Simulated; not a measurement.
## Charge state −1 of Br_O in ZnO (P6_3mc)

Wanted: the geometry of Br_O at charge −1 in ZnO (P6_3mc), and the states that it brings. We take a cell of 72 host atoms with 1 O taken out and 1 Br put in.

Method: plane-wave PAW DFT, r2SCAN; relaxation and single points of a defect supercell at fixed charge in a uniform background.

**1. The starting structure**

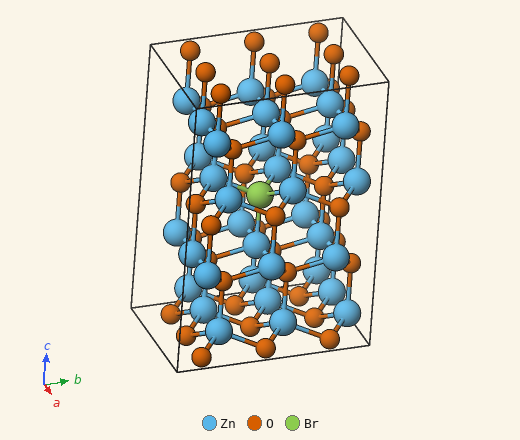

The starting structure, seen slightly off an axis (zinc blue, oxygen orange, bromine green). Some periodic images of atoms are drawn too.

The cell holds 72 atoms: 36 Zn, 35 O and 1 Br. Cell: a = 9.705 Å, b = 9.705 Å, c = 10.424 Å, α = 90.0°, β = 90.0°, γ = 120.0°. It derives from ZnO (space group P6_3mc). Nearest the centre at fractional (0.556, 0.444, 0.440): Br35 at 0.00 Å, Zn30 at 1.97 Å, Zn62 at 1.97 Å, Zn38 at 1.97 Å, Zn33 at 1.98 Å, O32 at 3.21 Å, O28 at 3.21 Å, O64 at 3.21 Å. The cell carries charge −1.

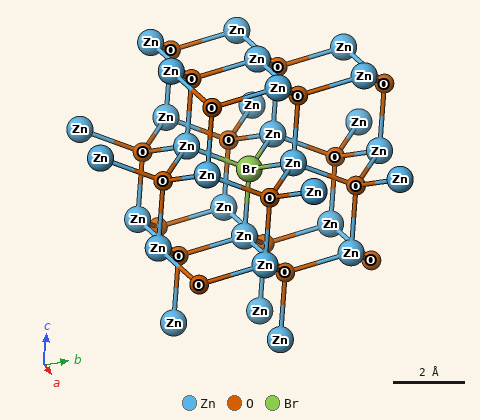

The atoms within 5 Å of the centre.

The host's dielectric constants go in as inputs: (5.30, 5.30, 5.34) for the electrons alone, (10.07, 10.07, 10.93) with the ions, from a response run on this crystal (DFPT, PBEsol) at that run's own cell.

The cell's shortest repeat is 9.7 Å.

**2. Geometry, r2SCAN**

Random displacements of about 0.05 Å break the site symmetry at the start, so that the relaxation can reach a distorted minimum if there is one. Forces are taken at one point at (¼, ¼, ¼). The cell holds 1 electron more than the neutral one, with a uniform background that keeps it neutral on the whole.

qm1.relax/input.yaml

```yaml
crystal:
  lattice:
    - [9.70468648, 0.0, 0.0]
    - [-4.85234324, 8.40450503, 0.0]
    - [0.0, 0.0, 10.424417]
  atoms:
    - { symbol: Zn, position: [0.22222222, 0.11111111, 0.25020876] }
    - { symbol: Zn, position: [0.11111111, 0.22222222, 0.00020876] }
    - { symbol: O, position: [0.22222222, 0.11111111, 0.43994624] }
    - { symbol: O, position: [0.11111111, 0.22222222, 0.18994624] }
    - { symbol: Zn, position: [0.22222222, 0.11111111, 0.75020876] }
    - { symbol: Zn, position: [0.11111111, 0.22222222, 0.50020876] }
    - { symbol: O, position: [0.22222222, 0.11111111, 0.93994624] }
    - { symbol: O, position: [0.11111111, 0.22222222, 0.68994624] }
    - { symbol: Zn, position: [0.22222222, 0.44444444, 0.25020876] }
    - { symbol: Zn, position: [0.11111111, 0.55555556, 0.00020876] }
    - { symbol: O, position: [0.22222222, 0.44444444, 0.43994624] }
    - { symbol: O, position: [0.11111111, 0.55555556, 0.18994624] }
    - { symbol: Zn, position: [0.22222222, 0.44444444, 0.75020876] }
    - { symbol: Zn, position: [0.11111111, 0.55555556, 0.50020876] }
    - { symbol: O, position: [0.22222222, 0.44444444, 0.93994624] }
    - { symbol: O, position: [0.11111111, 0.55555556, 0.68994624] }
    - { symbol: Zn, position: [0.22222222, 0.77777778, 0.25020876] }
    - { symbol: Zn, position: [0.11111111, 0.88888889, 0.00020876] }
    - { symbol: O, position: [0.22222222, 0.77777778, 0.43994624] }
    - { symbol: O, position: [0.11111111, 0.88888889, 0.18994624] }
    - { symbol: Zn, position: [0.22222222, 0.77777778, 0.75020876] }
    - { symbol: Zn, position: [0.11111111, 0.88888889, 0.50020876] }
    - { symbol: O, position: [0.22222222, 0.77777778, 0.93994624] }
    - { symbol: O, position: [0.11111111, 0.88888889, 0.68994624] }
    - { symbol: Zn, position: [0.55555556, 0.11111111, 0.25020876] }
    - { symbol: Zn, position: [0.44444444, 0.22222222, 0.00020876] }
    - { symbol: O, position: [0.55555556, 0.11111111, 0.43994624] }
    - { symbol: O, position: [0.44444444, 0.22222222, 0.18994624] }
    - { symbol: Zn, position: [0.55555556, 0.11111111, 0.75020876] }
    - { symbol: Zn, position: [0.44444444, 0.22222222, 0.50020876] }
    - { symbol: O, position: [0.55555556, 0.11111111, 0.93994624] }
    - { symbol: O, position: [0.44444444, 0.22222222, 0.68994624] }
    - { symbol: Zn, position: [0.55555556, 0.44444444, 0.25020876] }
    - { symbol: Zn, position: [0.44444444, 0.55555556, 0.00020876] }
    - { symbol: Br, position: [0.55555556, 0.44444444, 0.43994624] }
    - { symbol: O, position: [0.44444444, 0.55555556, 0.18994624] }
    - { symbol: Zn, position: [0.55555556, 0.44444444, 0.75020876] }
    - { symbol: Zn, position: [0.44444444, 0.55555556, 0.50020876] }
    - { symbol: O, position: [0.55555556, 0.44444444, 0.93994624] }
    - { symbol: O, position: [0.44444444, 0.55555556, 0.68994624] }
    - { symbol: Zn, position: [0.55555556, 0.77777778, 0.25020876] }
    - { symbol: Zn, position: [0.44444444, 0.88888889, 0.00020876] }
    - { symbol: O, position: [0.55555556, 0.77777778, 0.43994624] }
    - { symbol: O, position: [0.44444444, 0.88888889, 0.18994624] }
    - { symbol: Zn, position: [0.55555556, 0.77777778, 0.75020876] }
    - { symbol: Zn, position: [0.44444444, 0.88888889, 0.50020876] }
    - { symbol: O, position: [0.55555556, 0.77777778, 0.93994624] }
    - { symbol: O, position: [0.44444444, 0.88888889, 0.68994624] }
    - { symbol: Zn, position: [0.88888889, 0.11111111, 0.25020876] }
    - { symbol: Zn, position: [0.77777778, 0.22222222, 0.00020876] }
    - { symbol: O, position: [0.88888889, 0.11111111, 0.43994624] }
    - { symbol: O, position: [0.77777778, 0.22222222, 0.18994624] }
    - { symbol: Zn, position: [0.88888889, 0.11111111, 0.75020876] }
    - { symbol: Zn, position: [0.77777778, 0.22222222, 0.50020876] }
    - { symbol: O, position: [0.88888889, 0.11111111, 0.93994624] }
    - { symbol: O, position: [0.77777778, 0.22222222, 0.68994624] }
    - { symbol: Zn, position: [0.88888889, 0.44444444, 0.25020876] }
    - { symbol: Zn, position: [0.77777778, 0.55555556, 0.00020876] }
    - { symbol: O, position: [0.88888889, 0.44444444, 0.43994624] }
    - { symbol: O, position: [0.77777778, 0.55555556, 0.18994624] }
    - { symbol: Zn, position: [0.88888889, 0.44444444, 0.75020876] }
    - { symbol: Zn, position: [0.77777778, 0.55555556, 0.50020876] }
    - { symbol: O, position: [0.88888889, 0.44444444, 0.93994624] }
    - { symbol: O, position: [0.77777778, 0.55555556, 0.68994624] }
    - { symbol: Zn, position: [0.88888889, 0.77777778, 0.25020876] }
    - { symbol: Zn, position: [0.77777778, 0.88888889, 0.00020876] }
    - { symbol: O, position: [0.88888889, 0.77777778, 0.43994624] }
    - { symbol: O, position: [0.77777778, 0.88888889, 0.18994624] }
    - { symbol: Zn, position: [0.88888889, 0.77777778, 0.75020876] }
    - { symbol: Zn, position: [0.77777778, 0.88888889, 0.50020876] }
    - { symbol: O, position: [0.88888889, 0.77777778, 0.93994624] }
    - { symbol: O, position: [0.77777778, 0.88888889, 0.68994624] }
  host:
    repeats: [3, 3, 2]
    atoms:
      - { symbol: Zn, position: [0.66666667, 0.33333333, 0.50041752] }
      - { symbol: Zn, position: [0.33333333, 0.66666667, 0.00041752] }
      - { symbol: O, position: [0.66666667, 0.33333333, 0.87989248] }
      - { symbol: O, position: [0.33333333, 0.66666667, 0.37989248] }
total_charge: -1
basis:
  ecutwfc: 500
  xc_grid: 2
hamiltonian:
  xc: r2scan
  pseudopotentials: { kind: paw, paw: { folder: soft_1 } }
kpoints:
  mp_grid: { grid: [1, 1, 1], shift: [0.25, 0.25, 0.25] }
scf:
  occupations: { method: fixed }
  max_iter: 100
output:
  forces: true
  charged_corrections:
    epsilon: [5.3, 5.3, 5.34]
    static_epsilon: [10.07, 10.07, 10.93]
    defect_position: [0.555556, 0.444444, 0.439946]
relax:
  f_tol: 0.02
  max_steps: 80
  random_displacement: { amplitude: 0.05, seed: 8705 }
checkpoint:
  write: "../qm1.relax.run"
  compress: false
  write_wavefunctions: true
  write_every: 100000
```

On the command line:

```
$ dft run input.yaml --threads 4 --pin off --max-ram 15073MiB --backend cpu --events-out ev --progress --plain --runs-dir out
```

Numbers of over 12 decimals in the logs are rounded to 6 here.

The log of the run:

```text
[... repeated set-up lines and file paths are left out, and long positions are rounded to six places ...]
Engine: dft, aarch64-unknown-linux-gnu
Pseudopotentials: kind: paw
Pseudopotential: Zn, paw, valence charge 12, recommended cutoff 500 eV (meta_gga), soft_1/Zn.paw
Pseudopotential: O, paw, valence charge 6, recommended cutoff 500 eV (meta_gga), soft_1/O.paw
Pseudopotential: Br, paw, valence charge 7, recommended cutoff 500 eV (meta_gga), soft_1/Br.paw
Functional definition: r2SCAN
  parameter k0 = 0.174
  parameter k1 = 0.065
  parameter a1 = 4.9479
  exchange = r2scan_x(k0 = k0, k1 = k1, a1 = a1)
  correlation = r2scan_c
Crystal: 72 atoms, lattice volume = 850.248 Å³
Basis set: ecut = 500 eV, 21561 PW (Γ), exchange–correlation on 144×144×160 points (8 copies of the dense FFT grid, shifted against one another)
Bands: 397, of which v1, the nominal top of the filled ones, is band 325 counted from 1 (324 counted from 0)
Symmetry: 1 space group operations
k-points: 1
Non-local potential: Zn, projectors of the file, l = 0: 2, l = 1: 2, l = 2: 3, l = 3: 1
Non-local potential: O, projectors of the file, l = 0: 2, l = 1: 2, l = 2: 1
Non-local potential: Br, projectors of the file, l = 0: 2, l = 1: 2, l = 2: 2
PAW form: soft (Blöchl's): semilocal exchange-correlation on the pseudo side does not see the compensation charge
PAW frozen core: Zn, regenerated for the run's functional (the file was generated under x = pbe(κ = 0.804, μ = 0.219515), c = pbe(β = 0.066725))
PAW frozen core: O, regenerated for the run's functional (the file was generated under x = pbe(κ = 0.804, μ = 0.219515), c = pbe(β = 0.066725))
PAW frozen core: Br, regenerated for the run's functional (the file was generated under x = pbe(κ = 0.804, μ = 0.219515), c = pbe(β = 0.066725))
PAW one-centre angular grid: Zn, 590 points (default); XC on 160 Gauss nodes
PAW one-centre angular grid: O, 302 points (default); XC on 160 Gauss nodes
PAW one-centre angular grid: Br, 302 points (default); XC on 160 Gauss nodes
Initial density: superposition of atomic densities (chi_scale 0.1, normalization cell, long waves kept (reshape's long-wave potential 0.14 eV rms))
Initial wavefunctions: pseudopotential atomic-orbital guess
Functional: x = r2scan, c = r2scan; τ floored in thin density (d = 2e-4 eV/Å³)
SCF iter   1: F=—  HF=-142438.185758 eV  |F-HF|=—  |Δ(HF+E_count)|=         —  Δρ=1.15e-1  dr2=5.93e1  dr2_τ=1.58e0  ethr=3.10e-3  ⟨swp⟩=5.0  Hψ=1454  notcnv=0  defer=70
preconditioner: auto → Resta (q_TF=auto, 2.609 Å⁻¹)  ε∞=5.8  [insulator: Δε(μ)=0.866 eV  Ē_g=14.834 eV  n_scr=242 (ndim 8)  ℏωp=32.5 eV  f_vac=0.000  ε∞_Penn≈5.8]
SCF iter   2: F=—  HF=-142424.659407 eV  |F-HF|=—  |Δ(HF+E_count)|=    1.35e1  Δρ=2.83e-2  dr2=5.79e0  dr2_τ=2.86e-1  ethr=3.10e-3  ⟨swp⟩=3.0  Hψ=730  notcnv=0  defer=70
SCF iter   3: F=—  HF=-142424.035035 eV  |F-HF|=—  |Δ(HF+E_count)|=   6.24e-1  Δρ=2.05e-2  dr2=2.79e0  dr2_τ=6.83e-2  ethr=8.90e-4  ⟨swp⟩=2.0  Hψ=618  notcnv=0  defer=70
SCF iter   4: F=—  HF=-142424.032567 eV  |F-HF|=—  |Δ(HF+E_count)|=   2.47e-3  Δρ=7.61e-3  dr2=2.28e-1  dr2_τ=9.98e-3  ethr=4.29e-4  ⟨swp⟩=3.0  Hψ=623  notcnv=0  defer=70
SCF iter   5: F=—  HF=-142424.207410 eV  |F-HF|=—  |Δ(HF+E_count)|=   1.75e-1  Δρ=3.79e-3  dr2=1.00e-1  dr2_τ=5.19e-3  ethr=3.51e-5  ⟨swp⟩=3.0  Hψ=763  notcnv=0  defer=70
SCF iter   6: F=—  HF=-142424.173618 eV  |F-HF|=—  |Δ(HF+E_count)|=   3.38e-2  Δρ=1.42e-3  dr2=1.03e-2  dr2_τ=1.24e-4  ethr=1.54e-5  ⟨swp⟩=2.0  Hψ=641  notcnv=0  defer=70
SCF iter   7: F=—  HF=-142424.177584 eV  |F-HF|=—  |Δ(HF+E_count)|=   3.97e-3  Δρ=7.65e-4  dr2=3.24e-3  dr2_τ=2.68e-4  ethr=1.59e-6  ⟨swp⟩=2.0  Hψ=656  notcnv=0  defer=70
SCF iter   8: F=—  HF=-142424.177432 eV  |F-HF|=—  |Δ(HF+E_count)|=   1.52e-4  Δρ=2.89e-4  dr2=4.70e-4  dr2_τ=1.36e-5  ethr=4.98e-7  ⟨swp⟩=2.0  Hψ=619  notcnv=0  defer=70
SCF iter   9: F=—  HF=-142424.177462 eV  |F-HF|=—  |Δ(HF+E_count)|=   3.05e-5  Δρ=4.40e-5  dr2=1.56e-5  dr2_τ=7.58e-7  ethr=7.23e-8  ⟨swp⟩=2.0  Hψ=654  notcnv=0  defer=70
SCF iter  10: F=-142424.177461 eV  HF=-142424.177467 eV  |F-HF|=6.40e-6  |Δ(HF+E_count)|=   5.20e-6  Δρ=3.19e-5  dr2=5.62e-6  dr2_τ=4.55e-7  ethr=1.54e-9  ⟨swp⟩=4.0  Hψ=1376  notcnv=0
SCF 1 converged in 10 iterations: F = -142424.177461 eV  dr2 = 5.62e-6
  greatest PAW one-centre occupation: 0.987 electrons in one spin orbital (limit 2), on the Zn atom at site 61 (counted from 0), in its partial waves of l = 2
relax step   1: F+E_penalty+E_count = -142424.17746092 eV  Δ(F+E_penalty+E_count) = +0.000e0 eV  max|allowed force component| = 1.002e1 eV/Å  Δτ_max = 0.0000 Å  (10 SCF iters, dr2 threshold 1.00e-5 eV, accepted)
[... the SCF cycles and remarks between the steps are left out from here to the last step ...]
relax step   2: F+E_penalty+E_count = -142429.03420777 eV  Δ(F+E_penalty+E_count) = -4.857e0 eV  max|allowed force component| = 3.795e0 eV/Å  Δτ_max = 0.1999 Å  (7 SCF iters, dr2 threshold 1.00e-4 eV, accepted)
relax step   3: F+E_penalty+E_count = -142431.06376552 eV  Δ(F+E_penalty+E_count) = -2.030e0 eV  max|allowed force component| = 1.111e0 eV/Å  Δτ_max = 0.2000 Å  (7 SCF iters, dr2 threshold 1.00e-4 eV, accepted)
relax step   4: F+E_penalty+E_count = -142431.31013138 eV  Δ(F+E_penalty+E_count) = -2.464e-1 eV  max|allowed force component| = 5.758e-2 eV/Å  Δτ_max = 0.1776 Å  (6 SCF iters, dr2 threshold 1.00e-4 eV, accepted)
relax step   5: F+E_penalty+E_count = -142431.31016404 eV  Δ(F+E_penalty+E_count) = -3.266e-5 eV  max|allowed force component| = 5.799e-2 eV/Å  Δτ_max = 0.0000 Å  (6 SCF iters, accepted)
relax step   6: F+E_penalty+E_count = -142431.30820918 eV  Δ(F+E_penalty+E_count) = +1.955e-3 eV  max|allowed force component| = 1.152e-1 eV/Å  Δτ_max = 0.0449 Å  (8 SCF iters, rejected (line search))
SCF iter   1: F=—  HF=-142431.299251 eV  |F-HF|=—  |Δ(HF+E_count)|=         —  Δρ=1.54e-3  dr2=8.90e-3  dr2_τ=8.62e-2  ethr=1.47e-5  ⟨swp⟩=6.0  Hψ=905  notcnv=0  defer=70
SCF iter   2: F=—  HF=-142431.311907 eV  |F-HF|=—  |Δ(HF+E_count)|=   1.27e-2  Δρ=8.03e-4  dr2=2.02e-3  dr2_τ=9.53e-5  ethr=1.37e-6  ⟨swp⟩=3.0  Hψ=762  notcnv=0  defer=70
SCF iter   3: F=—  HF=-142431.312080 eV  |F-HF|=—  |Δ(HF+E_count)|=   1.73e-4  Δρ=2.15e-4  dr2=2.33e-4  dr2_τ=3.25e-5  ethr=3.10e-7  ⟨swp⟩=2.0  Hψ=634  notcnv=0  defer=69
SCF iter   4: F=—  HF=-142431.312093 eV  |F-HF|=—  |Δ(HF+E_count)|=   1.29e-5  Δρ=6.99e-5  dr2=2.63e-5  dr2_τ=4.46e-6  ethr=3.58e-8  ⟨swp⟩=2.0  Hψ=655  notcnv=0  defer=67
SCF iter   5: F=—  HF=-142431.312793 eV  |F-HF|=—  |Δ(HF+E_count)|=   7.00e-4  Δρ=2.57e-5  dr2=4.50e-6  dr2_τ=1.65e-7  ethr=4.05e-9  ⟨swp⟩=2.0  Hψ=654  notcnv=0  defer=67
SCF iter   6: F=—  HF=-142431.312796 eV  |F-HF|=—  |Δ(HF+E_count)|=   2.19e-6  Δρ=1.82e-5  dr2=1.77e-6  dr2_τ=7.80e-8  ethr=6.92e-10  ⟨swp⟩=2.0  Hψ=654  notcnv=0  defer=67
SCF iter   7: F=-142431.312795 eV  HF=-142431.312795 eV  |F-HF|=1.82e-8  |Δ(HF+E_count)|=   7.38e-7  Δρ=3.38e-6  dr2=5.72e-8  dr2_τ=3.00e-9  ethr=1.54e-11  ⟨swp⟩=3.0  Hψ=1684  notcnv=0
SCF 7 converged in 7 iterations: F = -142431.312795 eV  dr2 = 5.72e-8
relax step   7: F+E_penalty+E_count = -142431.31279480 eV  Δ(F+E_penalty+E_count) = -2.631e-3 eV  max|allowed force component| = 1.704e-2 eV/Å  Δτ_max = 0.0122 Å  (7 SCF iters, accepted)
NSCF: frozen V_eff on 1 k-points
the band table was solved once a step of the walk had ended and its energy, with any forces and stress, was formed, with the checks that follow a solve (1537 applications of the Hamiltonian). They found nothing against the state; [...]
iter 1 solved again at ethr=8.78e-12 eV; its pass at ethr=3.10e-3 eV (dr2=5.70e-8 eV) is discarded
SCF iter   1: F=—  HF=-142431.312795 eV  |F-HF|=—  |Δ(HF+E_count)|=         —  Δρ=3.38e-6  dr2=5.72e-8  dr2_τ=3.00e-9  ethr=8.78e-12  ⟨swp⟩=1.0  Hψ=1103  notcnv=0
SCF iter   2: F=-142431.312795 eV  HF=-142431.312795 eV  |F-HF|=5.59e-9  |Δ(HF+E_count)|=   2.06e-8  Δρ=1.92e-6  dr2=2.31e-8  dr2_τ=8.73e-10  ethr=8.78e-12  ⟨swp⟩=3.0  Hψ=1014  notcnv=0
SCF 8 converged in 2 iterations: F = -142431.312795 eV  dr2 = 2.31e-8
NSCF: frozen V_eff on 1 k-points
the band table was solved once a step of the walk had ended and its energy, with any forces and stress, was formed, with the checks that follow a solve (1114 applications of the Hamiltonian). They found nothing against the state; [...]
SCF converged after 2 iterations
Free energy (F): -142431.312795 eV
Harris-Foulkes:  -142431.312795 eV  (|F-HF|=5.59e-9)
Internal energy: -142431.312795 eV  (E = F + TS)
E sigma→0 (E₀):  -142431.312795 eV
Fermi energy:    9.735118 eV
--- Per-component energies (eV) ---
  E_band       = 987.438375
  E_kinetic    = 11343.738820
  E_local      = -80317.302126  (includes V_loc(G=0)·N_el)
  E_nonlocal   = 31811.386159
  E_hartree    = 30389.837346
  E_xc         = -5177.770984
  E_vxc        = -5530.909931  (∫ρ·V_xc dr)
  E_paw        = -77176.261864  (= ΣΔE_a)
  E_vpaw       = -17422.325647  (= ΣTr[D̂ρ^β])
  E_aug_tail   = 0.011298  (compensation charges beyond the density's cutoff)
  E_vtau       = 323.170645  (kinetic-family band-sum trace: ∫τ·v_τ [+ j·A + Jᵃ·Aᵃ] dr)
  E_ewald      = -53297.101104
  E_core_change = -7.850340  (= ΣΔE_core)
  E_smearing   = -0.000000  (= −TS)
  E_closure    = 0.000000  (closes the sum)
  E_deformation_potential = -14.338061  (in the stress; not in F)
  Σ components = -142431.312795   (vs F -142431.312795, Δ=0.00e0)
--- Forces (eV/Å), atoms counted from 1 ---
  atom   1  Zn     0.00202863     0.00151950    -0.00234135
  atom   2  Zn     0.00036326     0.00027480     0.00341190
  [... 25 atoms left out ...]
  atom  28  O     -0.00457534    -0.00301387    -0.00454039
  [... 1 atom left out ...]
  atom  30  Zn     0.00035402     0.00391142    -0.00188408
  [... 1 atom left out ...]
  atom  32  O     -0.00076387    -0.01318960     0.00174240
  atom  33  Zn     0.00269404    -0.00066007    -0.00296364
  [... 1 atom left out ...]
  atom  35  Br     0.00083102     0.00056333     0.00260589
  [... 2 atoms left out ...]
  atom  38  Zn     0.00199512    -0.00413080    -0.00440372
  [... 1 atom left out ...]
  atom  40  O     -0.01254964     0.00798192     0.00231764
  [... 19 atoms left out ...]
  atom  60  O      0.00096169     0.00191033    -0.00282477
  [... 1 atom left out ...]
  atom  62  Zn    -0.00385823     0.00128445     0.00364026
  [... 1 atom left out ...]
  atom  64  O      0.00930130     0.00402511    -0.00082562
  [... 8 atoms left out ...]
  max |Σ_I F_I| component: 1.85e-2 eV/Å
--- Charged-cell corrections in eV (Makov–Payne, q = -1.000 e, ε = [10.070, 10.070, 10.930]) ---
  F (periodic)     = -142431.312795  (uncorrected; the corrections below are reported, never added to it)
  E_corr1          = +0.209311  (monopole, q²α_M/2ε̄L, of the cell on which ε is isotropic)
  F Makov-Payne    = -142431.103484  (F + E_corr1; no measured alignment; for a localised charge, not one spread in a band: unchecked)
  no potential alignment in this run, which stands beside a crystal: run the host's input off dft write-host-input, and read the two finished runs by dft place-levels (neither reads a slab, a wire or a sheet, whose cell leaves a vacuum)
--- Band table (eV) ---
  k-point 0: bands = ["-11.9500", "-11.8362", "-11.8189", "-11.7633", [... 389 left out ...] "17.7389", "17.9252", "17.9782", "18.0149"]
--- Relaxed structure (7 steps of the walk, 6 accepted, 0 SCFs on fresh bases) ---
  F+E_penalty+E_count = -142431.31279480 eV   max|allowed force component| = 1.704e-2 eV/Å
  atoms:
    - { symbol: Zn, position: [0.222906, 0.111716, 0.248498] }
    - { symbol: Zn, position: [0.109579, 0.221729, 0.002930] }
    [... 25 atoms left out ...]
    - { symbol: O, position: [0.441512, 0.216529, 0.181687] }
    [... 1 atom left out ...]
    - { symbol: Zn, position: [0.420171, 0.173592, 0.518881] }
    [... 1 atom left out ...]
    - { symbol: O, position: [0.442948, 0.220112, 0.700124] }
    - { symbol: Zn, position: [0.555783, 0.445165, 0.193882] }
    [... 1 atom left out ...]
    - { symbol: Br, position: [0.556872, 0.445251, 0.434153] }
    [... 2 atoms left out ...]
    - { symbol: Zn, position: [0.420284, 0.580915, 0.518569] }
    [... 1 atom left out ...]
    - { symbol: O, position: [0.442843, 0.558005, 0.699947] }
    [... 19 atoms left out ...]
    - { symbol: O, position: [0.784515, 0.559650, 0.181338] }
    [... 1 atom left out ...]
    - { symbol: Zn, position: [0.828508, 0.581236, 0.519006] }
    [... 1 atom left out ...]
    - { symbol: O, position: [0.780912, 0.558001, 0.700031] }
    [... 8 atoms left out ...]
```

The job ended after 4.3 min (4 threads of Arm Neoverse V1, shared host; peak memory 2.9 GiB; 17 min of CPU time).

(Part 1 of 2 ends here.)

[Logs are printed without paths, hosts, clocks, repeated set-up lines and the standing remarks that a program may print on its own settings, such as how far it seeks lower states.]

[Hosts, paths, dates, database ids (printed as entryN), source tags and the programs' standing remarks are cut or masked in the printed files.]

[A defect's name tells the site on which it was built; relaxed atoms can leave that site.]

[For some hosts the program warned that the k-mesh of the response run may be too coarse for force constants and the static dielectric constant; such warnings are not shown here.]
